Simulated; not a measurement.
# GeO2 (singlet): one geometry, many settings

What do other methods and options give for GeO2 (singlet) at this geometry, and how long do they take?

Program: an electronic-structure code, Gaussian basis. Level of theory: the settings change from run to run. These are calculated values, not measurements.

21 further runs of the same task are left out: 9 that didn't finish, 12 set aside as unsound or not needed.

### Step 1. The system

The geometry is a PBE0/def2-TZVP stationary point (not a proven minimum) of the parent state, kept for this charge and spin. No spin-orbit coupling is included. The filled d shell of Ge may be among the frozen orbitals whatever the setting's name suggests; the logs give the count.

3 atoms, charge 0, spin multiplicity 1.

Atoms are counted from 1 here; the program's logs count them from 0.

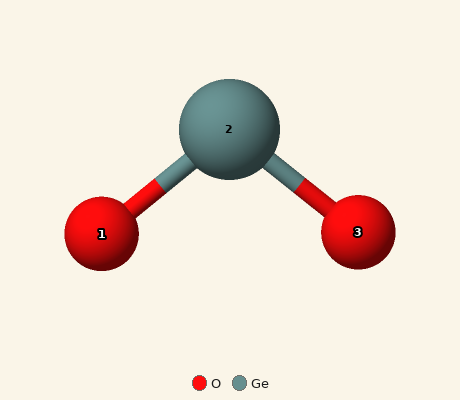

The geometry (oxygen red, germanium teal); atoms are numbered from 1 in the order of the file.

### Step 2. CCSD(T) on RHF/cc-pVDZ

Contents of in.yaml:

```yaml
crystal:
  periodic: [false, false, false]
  atoms:
    - {symbol: O, position_ang: [0.000000, -0.757817, 1.351907]}
    - {symbol: Ge, position_ang: [0.000000, 0.333827, 0.000000]}
    - {symbol: O, position_ang: [0.000000, -0.757817, -1.351907]}
basis:
  gaussian: {orbitals: cc-pVDZ}
magnetization: {spin_polarized: false}
correlation: {method: ccsd_t, electrons: outside_noble_gas}
accuracy: high
```

Run with:

```console
> dft run in.yaml --threads 1 --pin off --events-out ev --progress --plain --max-ram 2393MiB
```

Output, cut to the lines that bear on the results:

```text
Functional definition: HF
  name "HF"
  cite "Fock, Z. Phys. 61, 126 (1930) doi:10.1007/BF01340294"
  parent pbe
[...]
1090 factors; integrals over basis functions are off by at most 4.4e-9 eV
[...]
mean field -60541.78587464 eV, -2224.8695941966 hartree, gradient 2.7e-8 eV, S^2 0.000000; 9 other end points of the search recorded, 0 dependent functions left out; unrestricted orbitals would lower it
[...]
determinant -60541.78587464 eV, -2224.8695941966 hartree, with singles and doubles -60555.44297082 eV, -2225.3714832241 hartree
determinant -60539.85628042 eV, -2224.7986829169 hartree, with singles and doubles -60554.02517852 eV, -2225.3193803183 hartree
determinant -60539.24632386 eV, -2224.7762674270 hartree, with singles and doubles -60553.24513039 eV, -2225.2907140782 hartree
unrestricted determinant -60545.35830749 eV, -2225.0008786824 hartree, S^2 1.0292
16 core orbitals not correlated: weight in the atoms' cores, before any rotation towards them, 0.993 or more for the frozen orbitals, at most 0.006 for the correlated occupied ones
reference -60541.78587464 eV, -2224.8695941966 hartree; 8, 8 occupied and 31, 31 virtual orbitals, 1090 factors
second order -13.78820669 eV of doubles, -0.00000000 eV of singles
cycle   1  -13.66139507 eV  change   -4.3e-3 eV  update   8.4e-3
[...]
cycle  25  -13.67230022 eV  change  -3.3e-10 eV  update  9.6e-10
perturbative correction -0.90875221 eV, -0.0333960278 hartree
Total energy: -60556.36692707 eV, -2225.4054379902 hartree
```

Wall time 16 s (1 thread of Arm Neoverse V1, shared host).

From the report: correlation -14.5811 eV; T1 0.050; largest double amplitude 0.25.

### Step 3. CCSDT on UHF/STO-3G

Contents of in.yaml:

```yaml
crystal:
  periodic: [false, false, false]
  atoms:
    - {symbol: O, position_ang: [0.000000, -0.757817, 1.351907]}
    - {symbol: Ge, position_ang: [0.000000, 0.333827, 0.000000]}
    - {symbol: O, position_ang: [0.000000, -0.757817, -1.351907]}
basis:
  gaussian: {orbitals: STO-3G}
magnetization: {spin_polarized: true, initial_magnetization: 0}
correlation: {method: ccsdt, electrons: outside_noble_gas}
```

The command is unchanged.

Output, cut to the lines that bear on the results:

```text
Functional definition: HF
  name "HF"
  cite "Fock, Z. Phys. 61, 126 (1930) doi:10.1007/BF01340294"
  parent pbe
[...]
408 factors; integrals over basis functions are off by at most 4.7e-8 eV
[...]
mean field -59848.67078539 eV, -2199.3980844770 hartree, gradient 1.3e-6 eV, S^2 1.013607; 22 other end points of the search recorded, 0 dependent functions left out
determinant -59848.67078539 eV, -2199.3980844770 hartree, with singles and doubles -59851.32146349 eV, -2199.4954951005 hartree
determinant -59847.96496800 eV, -2199.3721461664 hartree, with singles and doubles -59850.45138644 eV, -2199.4635203587 hartree
determinant -59847.59531681 eV, -2199.3585617356 hartree, with singles and doubles -59850.91583754 eV, -2199.4805886216 hartree
determinant -59847.06392086 eV, -2199.3390332948 hartree, with singles and doubles -59849.08806613 eV, -2199.4134192613 hartree
[...]
determinant -59844.22235364 eV, -2199.2346076253 hartree, with singles and doubles -59850.55202776 eV, -2199.4672188589 hartree
determinant -59848.67078539 eV, -2199.3980844770 hartree, with singles and doubles -59851.37849677 eV, -2199.4975910348 hartree
determinant -59847.59531681 eV, -2199.3585617356 hartree, with singles and doubles -59851.05951899 eV, -2199.4858688178 hartree
16 core orbitals not correlated, not the lowest: weight in the atoms' cores, before any rotation towards them, 0.943 or more for the frozen orbitals, at most 0.031 for the correlated occupied ones
reference -59848.67078539 eV, -2199.3980844770 hartree; 8, 8 occupied and 4, 4 virtual orbitals, 408 factors
second order -1.86434678 eV of doubles, -0.00000000 eV of singles
cycle   1  -2.04381814 eV  change   -1.8e-1 eV  update   1.2e-1
[...]
cycle  64  -3.06343711 eV  change   -3.9e-7 eV  update   1.7e-7
WARN: the results are in doubt because among natural orbitals the method converges to other amplitudes
Total energy: -59851.73422250 eV, -2199.5106637142 hartree
In doubt: among natural orbitals the method converges to other amplitudes
```

Run time: 5.5 s. Hardware: 1 thread of Arm Neoverse V1, shared host.

From the report: ⟨S²⟩ of the determinant 1.014 (pure singlet: 0.00); correlation -3.0634 eV; T1 0.069; largest double amplitude 0.15. The determinant is far from a pure spin state, so its energy mixes those of several spin states (harmless only where they are near-degenerate, as at dissociation). Mind the lines of doubt at the end of the log.

### Step 4. BCCD/cc-pVDZ

Contents of in.yaml:

```yaml
crystal:
  periodic: [false, false, false]
  atoms:
    - {symbol: O, position_ang: [0.000000, -0.757817, 1.351907]}
    - {symbol: Ge, position_ang: [0.000000, 0.333827, 0.000000]}
    - {symbol: O, position_ang: [0.000000, -0.757817, -1.351907]}
basis:
  gaussian: {orbitals: cc-pVDZ}
magnetization: {spin_polarized: false}
hamiltonian: {xc: {name: B3LYP}}
correlation: {method: bccd, electrons: outside_noble_gas}
scf: {lower_state_search: off}
output: {forces: true}
```

The command is unchanged.

Output, cut to the lines that bear on the results:

```text
Functional definition: B3LYP
  name "B3LYP"
  cite "Stephens, Devlin, Chabalowski & Frisch, J. Phys. Chem. 98, 11623 (1994) doi:10.1021/j100096a001"
  cite "Becke, Phys. Rev. A 38, 3098 (1988) doi:10.1103/PhysRevA.38.3098"
  cite "Lee, Yang & Parr, Phys. Rev. B 37, 785 (1988) doi:10.1103/PhysRevB.37.785"
  cite "Vosko, Wilk & Nusair, Can. J. Phys. 58, 1200 (1980) doi:10.1139/p80-159"
[...]
587 factors; integrals over basis functions are off by at most 3.4e-4 eV
[...]
mean field -60608.79120835 eV, -2227.3319947926 hartree, gradient 6.6e-6 eV, S^2 0.000000; 0 other end points of the search recorded, 0 dependent functions left out; unrestricted orbitals would lower it
16 core orbitals not correlated: weight in the atoms' cores, before any rotation towards them, 0.992 or more for the frozen orbitals, at most 0.007 for the correlated occupied ones
reference -60540.69245622 eV, -2224.8294118109 hartree; 8, 8 occupied and 31, 31 virtual orbitals, 587 factors
second order -16.03960664 eV of doubles, -0.66705547 eV of singles
cycle   1  -13.10160682 eV  change     2.3e0 eV  update   2.3e-1
[...]
cycle  22  -14.38757126 eV  change   -3.5e-8 eV  update   2.2e-7
WARN: these amplitudes may be one of several solutions (largest doubles amplitude 0.23, level shift 2.26 eV)
[...]
Total energy: -60555.08002748 eV, -2225.3581453024 hartree
Atom 0 at     0.000000    -0.757817     1.351907 Å, force     0.000000     2.066942     0.529329 eV/Å
Atom 1 at     0.000000     0.333827     0.000000 Å, force    -0.000000    -4.133884     0.000000 eV/Å
Atom 2 at     0.000000    -0.757817    -1.351907 Å, force     0.000000     2.066942    -0.529329 eV/Å
Dipole moment:     0.000000     0.753792    -0.000000 e Å
Checks for a lower state left out: starts, cluster_reference, orbital_swaps, neighbouring_geometries, increment
```

It took 7 s on 1 thread of Arm Neoverse V1, shared host.

From the report: correlation -14.3876 eV; largest double amplitude 0.23. The report flags that the cluster equations may have other roots.

### Step 5. BCCD(T) on RHF/cc-pVDZ

in.yaml, as its differences from that of step 4:

```diff
@@ -9,5 +9,3 @@
 magnetization: {spin_polarized: false}
-hamiltonian: {xc: {name: B3LYP}}
-correlation: {method: bccd, electrons: outside_noble_gas}
-scf: {lower_state_search: off}
+correlation: {method: bccd_t, electrons: valence}
 output: {forces: true}
```

The command is unchanged.

Output, cut to the lines that bear on the results:

```text
Functional definition: HF
  name "HF"
  cite "Fock, Z. Phys. 61, 126 (1930) doi:10.1007/BF01340294"
  parent pbe
[...]
587 factors; integrals over basis functions are off by at most 3.4e-4 eV
[...]
mean field -60541.78539544 eV, -2224.8695765862 hartree, gradient 1.7e-6 eV, S^2 0.000000; 9 other end points of the search recorded, 0 dependent functions left out; unrestricted orbitals would lower it
[...]
determinant -60541.78539544 eV, -2224.8695765862 hartree, with singles and doubles -60555.90107989 eV, -2225.3883184221 hartree
determinant -60539.85585635 eV, -2224.7986673327 hartree, with singles and doubles -60554.47734122 eV, -2225.3359969910 hartree
determinant -60539.24588717 eV, -2224.7762513789 hartree, with singles and doubles -60553.69558849 eV, -2225.3072681079 hartree
unrestricted determinant -60545.35785847 eV, -2225.0008621812 hartree, S^2 1.0292
11 core orbitals not correlated: weight in the atoms' cores, before any rotation towards them, 1.000 or more for the frozen orbitals, at most 0.000 for the correlated occupied ones
reference -60541.78539544 eV, -2224.8695765862 hartree; 13, 13 occupied and 31, 31 virtual orbitals, 587 factors
second order -14.25825874 eV of doubles, -0.00000000 eV of singles
cycle   1  -13.74305732 eV  change    3.7e-1 eV  update   5.0e-2
[...]
cycle  17  -13.93621231 eV  change   -1.7e-6 eV  update   5.1e-7
perturbative correction -1.14312214 eV, -0.0420089639 hartree
[...]
Total energy: -60556.86472989 eV, -2225.4237319062 hartree
Atom 0 at     0.000000    -0.757817     1.351907 Å, force    -0.000000     1.331282     1.097155 eV/Å
Atom 1 at     0.000000     0.333827     0.000000 Å, force     0.000000    -2.662564     0.000001 eV/Å
Atom 2 at     0.000000    -0.757817    -1.351907 Å, force    -0.000000     1.331282    -1.097156 eV/Å
Dipole moment:    -0.000000     0.600055    -0.000000 e Å
```

Wall time 20 s (1 thread of Arm Neoverse V1, shared host).

From the report: correlation -15.0793 eV; largest double amplitude 0.23.

(Part 1 of 2 ends here.)
